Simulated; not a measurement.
# LiAs (triplet): wB97M-V, B2PLYP over vertical spin and charge gaps, def2-QZVPP

How well do these functionals follow the top wave-function level for LiAs (triplet) over vertical spin and charge gaps?

Program: an electronic-structure code, Gaussian basis. Level of theory: def2-QZVPP, all electrons in the functionals, frozen cores in the correlation of double hybrids and RPA. These are calculated values, not measurements.

The runs, in order: wB97M-V, B2PLYP, at charge 0, triplet; charge 0, singlet; charge 0, quintet; charge 1, doublet; charge 1, quartet.

10 further runs of the same task are left out: 10 set aside as unsound or not needed.

## Step 1: What is computed

The geometry is a PBE0/def2-TZVP stationary point (not a proven minimum). No spin-orbit coupling is included. The filled d shell of As may be among the frozen orbitals whatever the setting's name suggests; the logs give the count.

2 atoms, charge 0, spin multiplicity 3.

Atoms are counted from 1 here; the program's logs count them from 0.

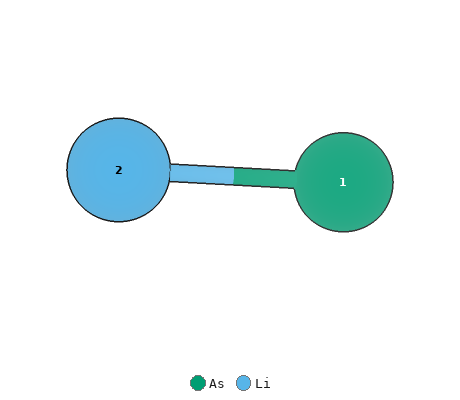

The structure; arsenic teal, lithium blue; atoms are numbered from 1 in the order of the file.

No dispersion term is added; wB97M-V holds VV10 nonlocal correlation.

The geometry shown and the zero of energy belong to the point charge 0, triplet. The yardstick, RCCSD(T), and other wave-function levels (R restricted, U unrestricted, valence and pair active spaces) come from earlier runs.

## Step 2: wB97M-V, charge 0, triplet

Input file in.yaml:

```yaml
crystal:
  periodic: [false, false, false]
  atoms:
    - {symbol: As, position_ang: [0.000000, 0.000000, 0.000000]}
    - {symbol: Li, position_ang: [0.000000, 0.000000, 2.415900]}
basis:
  gaussian: {orbitals: "def2-QZVPP.json"}
magnetization: {spin_polarized: true, initial_magnetization: 2}
hamiltonian: {xc: {name: wB97M-V}}
output: {orbitals: {seedname: orbitals}}
```

The run is started by

```sh
> dft run in.yaml --threads 1 --pin off --events-out ev --progress --plain --max-ram 2393MiB
```

The program printed, shortened:

```text
Functional definition: wB97M-V
  name "wB97M-V"
  cite "Mardirossian & Head-Gordon, J. Chem. Phys. 144, 214110 (2016) doi:10.1063/1.4952647"
  cite "Becke, J. Chem. Phys. 107, 8554 (1997) doi:10.1063/1.475007"
  cite "Vydrov & Van Voorhis, J. Chem. Phys. 133, 244103 (2010) doi:10.1063/1.3521275"
  # Of w^i u^j: cxij and so on, Table III.
[...]
  gx(w, u) = 1 - cx + cx01*u + cx10*w
  gss(w, u) = css00 + css04*u^4 + css10*w + css20*w^2 + css43*w^4*u^3
  gos(w, u) = cos00 + cos10*w + (cos20 + cos21*u)*w^2 + (cos60 + cos61*u)*w^6
[...]
      + integral(e_c_pw_mod_opposite_spin*gos(b97_w_opposite, b97_u_opposite)) + vv10(b, c)
686 factors; their error is unknown
181 factors; integrals over basis functions are off by at most 6.8e-5 eV
[...]
mean field -61042.62559377 eV, -2243.2751143934 hartree, gradient 3.4e-5 eV, S^2 2.005685; 1 other end points of the search recorded, 0 dependent functions left out
reference -61042.62564678 eV, -2243.2751163415 hartree; 19, 17 occupied and 105, 107 virtual orbitals, 686 factors
Total energy: -61042.62564678 eV, -2243.2751163415 hartree
```

Run time: 12 s. Hardware: 1 thread of Intel Xeon Platinum 8488C, shared host; peak memory 0.37 GiB.

From the report: ⟨S²⟩ of the determinant 2.006 (pure triplet: 2.00).

## Step 3: wB97M-V, charge 0, singlet

in.yaml, as its differences from that of step 2:

```diff
@@ -7,3 +7,3 @@
   gaussian: {orbitals: "def2-QZVPP.json"}
-magnetization: {spin_polarized: true, initial_magnetization: 2}
+magnetization: {spin_polarized: true, initial_magnetization: 0}
 hamiltonian: {xc: {name: wB97M-V}}
```

Same command.

The program printed, shortened:

```text
Functional definition: wB97M-V
  name "wB97M-V"
  cite "Mardirossian & Head-Gordon, J. Chem. Phys. 144, 214110 (2016) doi:10.1063/1.4952647"
  cite "Becke, J. Chem. Phys. 107, 8554 (1997) doi:10.1063/1.475007"
  cite "Vydrov & Van Voorhis, J. Chem. Phys. 133, 244103 (2010) doi:10.1063/1.3521275"
  # Of w^i u^j: cxij and so on, Table III.
[...]
  gx(w, u) = 1 - cx + cx01*u + cx10*w
  gss(w, u) = css00 + css04*u^4 + css10*w + css20*w^2 + css43*w^4*u^3
  gos(w, u) = cos00 + cos10*w + (cos20 + cos21*u)*w^2 + (cos60 + cos61*u)*w^6
[...]
      + integral(e_c_pw_mod_opposite_spin*gos(b97_w_opposite, b97_u_opposite)) + vv10(b, c)
686 factors; their error is unknown
181 factors; integrals over basis functions are off by at most 6.8e-5 eV
[...]
mean field -61042.32237934 eV, -2243.2639714685 hartree, gradient 2.6e-5 eV, S^2 1.005153; 6 other end points of the search recorded, 0 dependent functions left out
reference -61042.32243397 eV, -2243.2639734762 hartree; 18, 18 occupied and 106, 106 virtual orbitals, 686 factors
Total energy: -61042.32243397 eV, -2243.2639734762 hartree
```

It took 35 s on 1 thread of Intel Xeon Platinum 8488C, shared host; peak memory 0.48 GiB.

From the report: ⟨S²⟩ of the determinant 1.005 (pure singlet: 0.00). The determinant is far from a pure spin state, so its energy mixes those of several spin states (harmless only where they are near-degenerate, as at dissociation).

From charge 0, triplet: +7.0 kcal/mol.

## Step 4: wB97M-V, charge 0, quintet

in.yaml, as its differences from that of step 3:

```diff
@@ -7,3 +7,3 @@
   gaussian: {orbitals: "def2-QZVPP.json"}
-magnetization: {spin_polarized: true, initial_magnetization: 0}
+magnetization: {spin_polarized: true, initial_magnetization: 4}
 hamiltonian: {xc: {name: wB97M-V}}
```

The command is unchanged.

The program printed, shortened:

```text
Functional definition: wB97M-V
  name "wB97M-V"
  cite "Mardirossian & Head-Gordon, J. Chem. Phys. 144, 214110 (2016) doi:10.1063/1.4952647"
  cite "Becke, J. Chem. Phys. 107, 8554 (1997) doi:10.1063/1.475007"
  cite "Vydrov & Van Voorhis, J. Chem. Phys. 133, 244103 (2010) doi:10.1063/1.3521275"
  # Of w^i u^j: cxij and so on, Table III.
[...]
  gx(w, u) = 1 - cx + cx01*u + cx10*w
  gss(w, u) = css00 + css04*u^4 + css10*w + css20*w^2 + css43*w^4*u^3
  gos(w, u) = cos00 + cos10*w + (cos20 + cos21*u)*w^2 + (cos60 + cos61*u)*w^6
[...]
      + integral(e_c_pw_mod_opposite_spin*gos(b97_w_opposite, b97_u_opposite)) + vv10(b, c)
686 factors; their error is unknown
181 factors; integrals over basis functions are off by at most 6.8e-5 eV
[...]
mean field -61040.21389154 eV, -2243.1864859710 hartree, gradient 8.6e-5 eV, S^2 6.000638; 0 other end points of the search recorded, 0 dependent functions left out
reference -61040.21392597 eV, -2243.1864872362 hartree; 20, 16 occupied and 104, 108 virtual orbitals, 686 factors
Total energy: -61040.21392597 eV, -2243.1864872362 hartree
```

Run time: 7 s. Hardware: 1 thread of Intel Xeon Platinum 8488C, shared host; peak memory 0.36 GiB.

From the report: ⟨S²⟩ of the determinant 6.001 (pure quintet: 6.00).

From charge 0, triplet: +55.6 kcal/mol.

## Step 5: wB97M-V, charge 1, doublet

in.yaml, as its differences from that of step 4:

```diff
@@ -7,3 +7,4 @@
   gaussian: {orbitals: "def2-QZVPP.json"}
-magnetization: {spin_polarized: true, initial_magnetization: 4}
+total_charge: 1
+magnetization: {spin_polarized: true, initial_magnetization: 1}
 hamiltonian: {xc: {name: wB97M-V}}
```

Same command.

The program printed, shortened:

```text
Functional definition: wB97M-V
  name "wB97M-V"
  cite "Mardirossian & Head-Gordon, J. Chem. Phys. 144, 214110 (2016) doi:10.1063/1.4952647"
  cite "Becke, J. Chem. Phys. 107, 8554 (1997) doi:10.1063/1.475007"
  cite "Vydrov & Van Voorhis, J. Chem. Phys. 133, 244103 (2010) doi:10.1063/1.3521275"
  # Of w^i u^j: cxij and so on, Table III.
[...]
  gx(w, u) = 1 - cx + cx01*u + cx10*w
  gss(w, u) = css00 + css04*u^4 + css10*w + css20*w^2 + css43*w^4*u^3
  gos(w, u) = cos00 + cos10*w + (cos20 + cos21*u)*w^2 + (cos60 + cos61*u)*w^6
[...]
      + integral(e_c_pw_mod_opposite_spin*gos(b97_w_opposite, b97_u_opposite)) + vv10(b, c)
686 factors; their error is unknown
181 factors; integrals over basis functions are off by at most 6.8e-5 eV
[...]
mean field -61035.26400634 eV, -2243.0045810452 hartree, gradient 4.5e-6 eV, S^2 1.576253; 7 other end points of the search recorded, 0 dependent functions left out
reference -61035.26404327 eV, -2243.0045824025 hartree; 18, 17 occupied and 106, 107 virtual orbitals, 686 factors
Total energy: -61035.26404327 eV, -2243.0045824025 hartree
```

It took 29 s on 1 thread of Intel Xeon Platinum 8488C, shared host; peak memory 0.47 GiB.

From the report: ⟨S²⟩ of the determinant 1.576 (pure doublet: 0.75). The determinant is far from a pure spin state, so its energy mixes those of several spin states (harmless only where they are near-degenerate, as at dissociation).

From charge 0, triplet: +169.8 kcal/mol.

## Step 6: wB97M-V, charge 1, quartet

in.yaml, as its differences from that of step 5:

```diff
@@ -8,3 +8,3 @@
 total_charge: 1
-magnetization: {spin_polarized: true, initial_magnetization: 1}
+magnetization: {spin_polarized: true, initial_magnetization: 3}
 hamiltonian: {xc: {name: wB97M-V}}
```

Same command.

The program printed, shortened:

```text
Functional definition: wB97M-V
  name "wB97M-V"
  cite "Mardirossian & Head-Gordon, J. Chem. Phys. 144, 214110 (2016) doi:10.1063/1.4952647"
  cite "Becke, J. Chem. Phys. 107, 8554 (1997) doi:10.1063/1.475007"
  cite "Vydrov & Van Voorhis, J. Chem. Phys. 133, 244103 (2010) doi:10.1063/1.3521275"
  # Of w^i u^j: cxij and so on, Table III.
[...]
  gx(w, u) = 1 - cx + cx01*u + cx10*w
  gss(w, u) = css00 + css04*u^4 + css10*w + css20*w^2 + css43*w^4*u^3
  gos(w, u) = cos00 + cos10*w + (cos20 + cos21*u)*w^2 + (cos60 + cos61*u)*w^6
[...]
      + integral(e_c_pw_mod_opposite_spin*gos(b97_w_opposite, b97_u_opposite)) + vv10(b, c)
686 factors; their error is unknown
181 factors; integrals over basis functions are off by at most 6.8e-5 eV
[...]
mean field -61035.76616066 eV, -2243.0230348761 hartree, gradient 5.9e-5 eV, S^2 3.750660; 0 other end points of the search recorded, 0 dependent functions left out
reference -61035.76619569 eV, -2243.0230361634 hartree; 19, 16 occupied and 105, 108 virtual orbitals, 686 factors
Total energy: -61035.76619569 eV, -2243.0230361634 hartree
```

Run time: 7 s. Hardware: 1 thread of Intel Xeon Platinum 8488C, shared host; peak memory 0.36 GiB.

From the report: ⟨S²⟩ of the determinant 3.751 (pure quartet: 3.75).

From charge 0, triplet: +158.2 kcal/mol.

## Step 7: B2PLYP, charge 0, triplet

Input file in.yaml:

```yaml
crystal:
  periodic: [false, false, false]
  atoms:
    - {symbol: As, position_ang: [0.000000, 0.000000, 0.000000]}
    - {symbol: Li, position_ang: [0.000000, 0.000000, 2.415900]}
basis:
  gaussian: {orbitals: "def2-QZVPP.json"}
magnetization: {spin_polarized: true, initial_magnetization: 2}
hamiltonian: {xc: {name: B2PLYP}}
correlation: {electrons: outside_noble_gas}
```

The command is unchanged.

The program printed, shortened:

```text
Functional definition: B2PLYP
  name "B2PLYP"
  cite "Grimme, J. Chem. Phys. 124, 034108 (2006) doi:10.1063/1.2148954"
  cite "Becke, Phys. Rev. A 38, 3098 (1988) doi:10.1103/PhysRevA.38.3098"
  cite "Lee, Yang & Parr, Phys. Rev. B 37, 785 (1988) doi:10.1103/PhysRevB.37.785"
[...]
784 factors; integrals over basis functions are off by at most 8.2e-4 eV
[...]
mean field -61033.66307596 eV, -2242.9457479390 hartree, gradient 8.2e-6 eV, S^2 2.007826; 4 other end points of the search recorded, 0 dependent functions left out
15 core orbitals not correlated: weight in the atoms' cores, before any rotation towards them, 1.000 or more for the frozen orbitals, at most 0.000 for the correlated occupied ones
reference -61033.66320076 eV, -2242.9457525251 hartree; 4, 2 occupied and 105, 107 virtual orbitals, 784 factors
second order -3.58069984 eV of doubles, -0.00000000 eV of singles
Total energy: -61034.62998972 eV, -2242.9812813640 hartree
```

Run time: 6.5 s. Hardware: 1 thread of Intel Xeon Platinum 8488C, shared host; peak memory 0.27 GiB.

From the report: ⟨S²⟩ of the determinant 2.008 (pure triplet: 2.00).

## Step 8: B2PLYP, charge 0, singlet

in.yaml, as its differences from that of step 7:

```diff
@@ -7,3 +7,3 @@
   gaussian: {orbitals: "def2-QZVPP.json"}
-magnetization: {spin_polarized: true, initial_magnetization: 2}
+magnetization: {spin_polarized: true, initial_magnetization: 0}
 hamiltonian: {xc: {name: B2PLYP}}
```

The command is unchanged.

The program printed, shortened:

```text
Functional definition: B2PLYP
  name "B2PLYP"
  cite "Grimme, J. Chem. Phys. 124, 034108 (2006) doi:10.1063/1.2148954"
  cite "Becke, Phys. Rev. A 38, 3098 (1988) doi:10.1103/PhysRevA.38.3098"
  cite "Lee, Yang & Parr, Phys. Rev. B 37, 785 (1988) doi:10.1103/PhysRevB.37.785"
[...]
784 factors; integrals over basis functions are off by at most 8.2e-4 eV
[...]
mean field -61033.38903392 eV, -2242.9356770795 hartree, gradient 3.1e-6 eV, S^2 1.012289; 8 other end points of the search recorded, 0 dependent functions left out
15 core orbitals not correlated: weight in the atoms' cores, before any rotation towards them, 1.000 or more for the frozen orbitals, at most 0.000 for the correlated occupied ones
reference -61033.38915949 eV, -2242.9356816943 hartree; 3, 3 occupied and 106, 106 virtual orbitals, 784 factors
second order -3.52396814 eV of doubles, -0.00000000 eV of singles
Total energy: -61034.34063089 eV, -2242.9706476232 hartree
```

It took 13 s on 1 thread of Intel Xeon Platinum 8488C, shared host; peak memory 0.29 GiB.

From the report: ⟨S²⟩ of the determinant 1.012 (pure singlet: 0.00). The determinant is far from a pure spin state, so its energy mixes those of several spin states (harmless only where they are near-degenerate, as at dissociation).

From charge 0, triplet: +6.7 kcal/mol.

## Step 9: B2PLYP, charge 0, quintet

in.yaml, as its differences from that of step 8:

```diff
@@ -7,3 +7,3 @@
   gaussian: {orbitals: "def2-QZVPP.json"}
-magnetization: {spin_polarized: true, initial_magnetization: 0}
+magnetization: {spin_polarized: true, initial_magnetization: 4}
 hamiltonian: {xc: {name: B2PLYP}}
```

The command is unchanged.

The program printed, shortened:

```text
Functional definition: B2PLYP
  name "B2PLYP"
  cite "Grimme, J. Chem. Phys. 124, 034108 (2006) doi:10.1063/1.2148954"
  cite "Becke, Phys. Rev. A 38, 3098 (1988) doi:10.1103/PhysRevA.38.3098"
  cite "Lee, Yang & Parr, Phys. Rev. B 37, 785 (1988) doi:10.1103/PhysRevB.37.785"
[...]
784 factors; integrals over basis functions are off by at most 8.2e-4 eV
[...]
mean field -61031.60884226 eV, -2242.8702562427 hartree, gradient 9.7e-6 eV, S^2 6.000682; 2 other end points of the search recorded, 0 dependent functions left out
15 core orbitals not correlated: weight in the atoms' cores, before any rotation towards them, 1.000 or more for the frozen orbitals, at most 0.000 for the correlated occupied ones
reference -61031.60896550 eV, -2242.8702607718 hartree; 5, 1 occupied and 104, 108 virtual orbitals, 784 factors
second order -2.68272877 eV of doubles, -0.00000000 eV of singles
Total energy: -61032.33330227 eV, -2242.8968796570 hartree
```

Run time: 4.7 s. Hardware: 1 thread of Intel Xeon Platinum 8488C, shared host; peak memory 0.27 GiB.

From the report: ⟨S²⟩ of the determinant 6.001 (pure quintet: 6.00).

From charge 0, triplet: +53.0 kcal/mol.

## Step 10: B2PLYP, charge 1, doublet

in.yaml, as its differences from that of step 9:

```diff
@@ -7,3 +7,4 @@
   gaussian: {orbitals: "def2-QZVPP.json"}
-magnetization: {spin_polarized: true, initial_magnetization: 4}
+total_charge: 1
+magnetization: {spin_polarized: true, initial_magnetization: 1}
 hamiltonian: {xc: {name: B2PLYP}}
```

The command is unchanged.

The program printed, shortened:

```text
Functional definition: B2PLYP
  name "B2PLYP"
  cite "Grimme, J. Chem. Phys. 124, 034108 (2006) doi:10.1063/1.2148954"
  cite "Becke, Phys. Rev. A 38, 3098 (1988) doi:10.1103/PhysRevA.38.3098"
  cite "Lee, Yang & Parr, Phys. Rev. B 37, 785 (1988) doi:10.1103/PhysRevB.37.785"
[...]
784 factors; integrals over basis functions are off by at most 8.2e-4 eV
[...]
mean field -61026.63625032 eV, -2242.6875168594 hartree, gradient 2.4e-6 eV, S^2 1.642006; 5 other end points of the search recorded, 0 dependent functions left out
15 core orbitals not correlated: weight in the atoms' cores, before any rotation towards them, 1.000 or more for the frozen orbitals, at most 0.000 for the correlated occupied ones
reference -61026.63636469 eV, -2242.6875210626 hartree; 3, 2 occupied and 106, 107 virtual orbitals, 784 factors
second order -2.42931776 eV of doubles, -0.00000000 eV of singles
Total energy: -61027.29228049 eV, -2242.7116255235 hartree
```

It took 12 s on 1 thread of Intel Xeon Platinum 8488C, shared host; peak memory 0.29 GiB.

From the report: ⟨S²⟩ of the determinant 1.642 (pure doublet: 0.75). The determinant is far from a pure spin state, so its energy mixes those of several spin states (harmless only where they are near-degenerate, as at dissociation).

From charge 0, triplet: +169.2 kcal/mol.

## Step 11: B2PLYP, charge 1, quartet

in.yaml, as its differences from that of step 10:

```diff
@@ -8,3 +8,3 @@
 total_charge: 1
-magnetization: {spin_polarized: true, initial_magnetization: 1}
+magnetization: {spin_polarized: true, initial_magnetization: 3}
 hamiltonian: {xc: {name: B2PLYP}}
```

Launched as before.

The program printed, shortened:

```text
Functional definition: B2PLYP
  name "B2PLYP"
  cite "Grimme, J. Chem. Phys. 124, 034108 (2006) doi:10.1063/1.2148954"
  cite "Becke, Phys. Rev. A 38, 3098 (1988) doi:10.1103/PhysRevA.38.3098"
  cite "Lee, Yang & Parr, Phys. Rev. B 37, 785 (1988) doi:10.1103/PhysRevB.37.785"
[...]
784 factors; integrals over basis functions are off by at most 8.2e-4 eV
[...]
mean field -61027.10502026 eV, -2242.7047438371 hartree, gradient 3.0e-6 eV, S^2 3.750697; 0 other end points of the search recorded, 0 dependent functions left out
15 core orbitals not correlated: weight in the atoms' cores, before any rotation towards them, 1.000 or more for the frozen orbitals, at most 0.000 for the correlated occupied ones
reference -61027.10513363 eV, -2242.7047480032 hartree; 4, 1 occupied and 105, 108 virtual orbitals, 784 factors
second order -2.55856958 eV of doubles, -0.00000000 eV of singles
Total energy: -61027.79594741 eV, -2242.7301349416 hartree
```

Wall time 3.8 s (1 thread of Intel Xeon Platinum 8488C, shared host); peak memory 0.25 GiB.

From the report: ⟨S²⟩ of the determinant 3.751 (pure quartet: 3.75).

From charge 0, triplet: +157.6 kcal/mol.

## Step 12: Against the wave-function levels

No level is safe as a reference over these points; RCCSD(T) serves as a yardstick only. It comes from earlier runs at the same points. Energies in kcal/mol, counted from charge 0, triplet; blanks weren't run or aren't comparable.

| level | triplet to singlet | triplet to quintet | ionisation to the doublet cation | ionisation to the quartet cation |
| --- | --- | --- | --- | --- |
| RCCSD(T) | 22.7 | 50.2 | 176.5 | 154.3 |
| wB97M-V | 7.0 | 55.6 | 169.8 | 158.2 |
| B2PLYP | 6.7 | 53.0 | 169.2 | 157.6 |

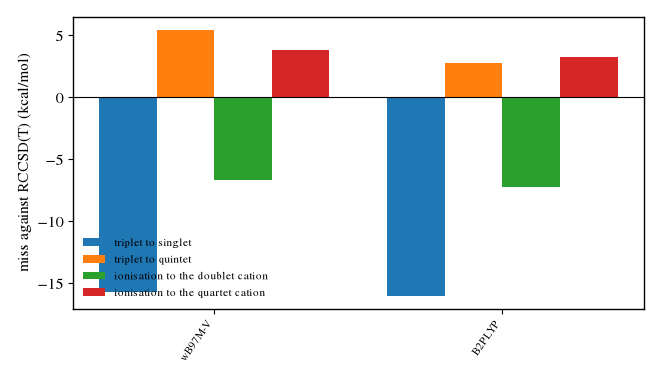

Misses of the gaps against RCCSD(T).

Largest miss and mean time a point (RCCSD(T) took 18 s a point; shared hosts):

| level | largest miss (kcal/mol) | where | time a point |
| --- | --- | --- | --- |
| wB97M-V | -15.7 | triplet to singlet | 18 s |
| B2PLYP | -16.0 | triplet to singlet | 7.8 s |

## Step 13: Results

| quantity | value |
| --- | --- |
| triplet to singlet, RCCSD(T) | 22.7 kcal/mol |
| triplet to quintet, RCCSD(T) | 50.2 kcal/mol |
| ionisation to the doublet cation, RCCSD(T) | 176.5 kcal/mol |
| ionisation to the quartet cation, RCCSD(T) | 154.3 kcal/mol |
| largest miss, wB97M-V | -15.7 kcal/mol (triplet to singlet) |
| largest miss, B2PLYP | -16.0 kcal/mol (triplet to singlet) |

Of the functionals, wB97M-V keep the smallest largest miss at the points compared (at most 15.7 kcal/mol) and B2PLYP strays most (16.0 kcal/mol, at triplet to singlet). wB97M-V, B2PLYP clearly break the spin symmetry at some points (⟨S²⟩ up to 1.01 above the pure value), so energy there is bought with a mixed spin. Functionals and the yardstick converge differently with the basis, so part of each miss in def2-QZVPP is the basis. The yardstick itself may be off where one determinant is a poor start.
